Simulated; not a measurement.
## Debugging a many-body input for CsSn2Br5 (I4/mcm)

Aim: the G0W0 gap of CsSn2Br5 (I4/mcm). The first input has a fault.

Method: G0W0 on LDA, plane waves, PAW.

## (1) The structure

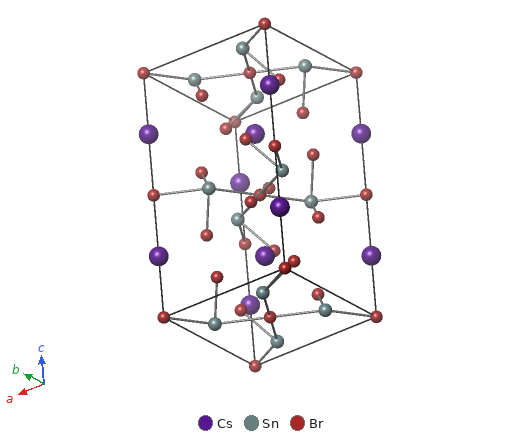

Start, viewed from a free direction; caesium purple, tin teal, bromine red. This picture shows the conventional cell, with its axes. Some periodic images of atoms are drawn too.

The cell and positions come from the Crystallography Open Database and are kept as given unless a step says otherwise. Spin-orbit coupling is left out unless a step names it. The default PAW set here is soft_2. Its files were made with PBE.

## (2) First try

input.yaml reads:

```yaml
crystal:
  lattice:
    - [-4.2415, 4.2415, 7.64]
    - [4.2415, -4.2415, 7.64]
    - [4.2415, 4.2415, -7.64]
  atoms:
    - { symbol: Cs, position: [0.75, 0.75, 0.0] }
    - { symbol: Cs, position: [0.25, 0.25, 0.0] }
    - { symbol: Sn, position: [0.8191, 0.3191, 0.1382] }
    - { symbol: Sn, position: [0.3191, 0.1809, 0.5] }
    - { symbol: Sn, position: [0.1809, 0.6809, 0.8618] }
    - { symbol: Sn, position: [0.6809, 0.8191, 0.5] }
    - { symbol: Br, position: [0.5, 0.5, 0.0] }
    - { symbol: Br, position: [0.0, 0.0, 0.0] }
    - { symbol: Br, position: [0.7886, 0.2886, 0.8204] }
    - { symbol: Br, position: [0.2886, 0.4682, 0.5] }
    - { symbol: Br, position: [0.4682, 0.9682, 0.1796] }
    - { symbol: Br, position: [0.9682, 0.7886, 0.5] }
    - { symbol: Br, position: [0.7114, 0.5318, 0.5] }
    - { symbol: Br, position: [0.2114, 0.7114, 0.1796] }
    - { symbol: Br, position: [0.0318, 0.2114, 0.5] }
    - { symbol: Br, position: [0.5318, 0.0318, 0.8204] }
kpoints:
  mp_grid: { grid: [2, 2, 2] }
hamiltonian:
  xc: lda
scf:
  occupations: { method: fixed }
gw:
  n_empty_bands: 580
  ecut_chi: 60
  qp_bands: [v4, c4]
  qp_kpoints: band_edges
  screening: { model: contour_deformation }
magnetization:
  spin_polarized: true
```

On the command line:

```console
$ dft run input.yaml --threads 3 --pin off --max-ram 92160MiB --backend cuda --events-out ev --progress --plain --runs-dir out --devices 1 --max-vram 13GiB  # rebuilt from the run's record
```

Numbers of over 12 decimals in the logs are rounded to 6 here.

Log:

```text
Error: gw: with magnetization.spin_polarized: true — the χ₀/Σ pipeline is wired for the unpolarised channel only — the per-channel sum is not implemented; use an unpolarised deck
```

Run time: 0.07 s. Hardware: 3 threads of AMD EPYC 7R13 (Zen 3), shared host; peak memory 0.044 GiB.

**Diagnosis.**

The program refused the input before any cycle.

The program's message: “Error: gw: with magnetization.spin_polarized: true — the χ₀/Σ pipeline is wired for the unpolarised channel only — the per-channel sum is not implemented; use an unpolarised deck”

The fault: spin polarisation. The physics allows it, but this program's G0W0 serves unpolarised insulators alone.

## (3) A better input

Now the one-shot GW correction: screening in the RPA, then the self-energy of the levels asked for.

Changes to input.yaml since step 2:

```diff
@@ -29,4 +29,4 @@
 gw:
-  n_empty_bands: 580
-  ecut_chi: 60
+  n_empty_bands: 495
+  ecut_chi: 54
   qp_bands: [v4, c4]
@@ -34,3 +34 @@
   screening: { model: contour_deformation }
-magnetization:
-  spin_polarized: true
```

Log:

```text
GPUs: using 1 of 1 available (devices: 1).
[...]
concurrent solve slots: 2 of 3 are kept, ahead of what memory takes: no pass of the eigensolver takes more rounds on 2
device memory: the entry about to start is reckoned to put 4.1 GiB on a device that reports 45.1 GiB free (of which the cap on the GPU budget leaves the run 13.0 GiB)
GPU FFT provider: cuFFT
GPU libraries: cuBLAS 13.8.2, cuFFT 12.4.0, cuSOLVER 12.3.4
Crystal: 16 atoms, lattice volume = 549.784 Å³
Basis set: ecut = 420 eV, 10805 PW (Γ)
Bands: 88, of which v1, the nominal top of the filled ones, is band 72 counted from 1 (71 counted from 0)
Symmetry: 16 space group operations
[...]
k-points: 4 of 8
[...]
GPU buffer pool allocated for 373248 grid points (all kernels)
GPU transforms: local potential and band sums: pruned to the plane-wave sphere, on 72×72×72
[...]
0    69      2.6340   -19.5188     2.9856   -16.0237  0.7509     2.1187     2.1245  root
     0    70      2.7201   -17.8190     2.0785   -15.3961  0.7581     2.3734     2.3758  root
     0    71      3.0024   -17.8918     1.8293   -15.7891  0.7660     2.7277     2.7290  root
     0    72      3.0024   -17.8918     1.8293   -15.7891  0.7660     2.7277     2.7290  root
     0    73      5.5336    -7.4682    -3.3811   -11.7923  0.7898     6.4910     6.4766  root
     0    74      6.1715    -9.4290    -3.1982   -13.6192  0.7837     7.1801     7.1634  root
     0    75      6.6748    -7.8212    -3.4249   -12.2172  0.7898     7.6627     7.6458  root
     0    76      6.8147    -7.9826    -3.3694   -12.3448  0.7889     7.8248     7.8074  root
[...]
3    73      5.5205    -7.4248    -3.3771   -11.7419  0.7901     6.4747     6.4605  root
     3    74      5.9568    -8.6249    -3.2519   -12.8437  0.7882     6.9389     6.9236  root
     3    75      6.2021    -7.1386    -3.3567   -11.4114  0.7983     7.1316     7.1180  root
     3    76      6.8454    -8.7846    -3.2074   -12.9785  0.7906     7.8485     7.8318  root
[key lines of the parts left out:]
SCF converged after 7 iterations
Free energy (F): -61482.872732 eV
Fermi energy:    3.229121 eV
```

Wall time 17 s (1 × NVIDIA H100 80GB HBM3 (shared by 6 runs) with 3 threads); peak memory 2.1 GiB; 26 s of CPU time.

Numbers from this step:

```
bands summed                                 : 567
RPA ε∞ on this mesh (eigenvalues)            : 3.640, 5.164, 5.164
plane waves in the screening matrix          : 493
q-points in the mesh                         : 8
G0W0 gap on the mesh                         : 3.488 eV
k of the valence top                         : 0, 0, -0.5
k of the conduction bottom                   : -0.5, -0.5, -0.5
starting gap on the mesh                     : 2.291 eV
Z at the valence top                         : 0.7662
Z at the conduction bottom                   : 0.7901
least direct G0W0 gap on the computed points : 3.681 eV
```

The gap on the mesh goes from 2.29 eV to 3.49 eV, a correction of +1.20 eV, though a band edge has moved to another state.

## (4) What came out

| Item | Value |
| --- | --- |
| first try | refused after 0.07 s |
| better run | G0W0 gap on the mesh 3.49 eV (2×2×2 mesh, 495 empty bands, screening to 54 eV) |

What this shows: The second run differs in: empty bands, screening cutoff (eV) and spin polarised. Bands and cutoff are finite, so the gap is not at the basis limit. The miss can reach some tenths of an eV and take either sign; the mesh is an error of its own. The many-body steps are scalar-relativistic: spin-orbit coupling is not in them.

[Paths, hosts, dates, memory and timing lines, banners, echoed tables and standing remarks are left out of the program output.]

[Logs are printed without paths, hosts, clocks, repeated set-up lines and the standing remarks that a program may print on its own settings, such as how far it seeks lower states.]

[Runs of the session that timed out or met a known fault of the program may be left out.]

[Cells called generated may have been cut or substituted from an entry of the Crystallography Open Database or the Materials Project.]

[Hosts, paths, dates, database ids (printed as entryN), source tags and the programs' standing remarks are cut or masked in the printed files.]
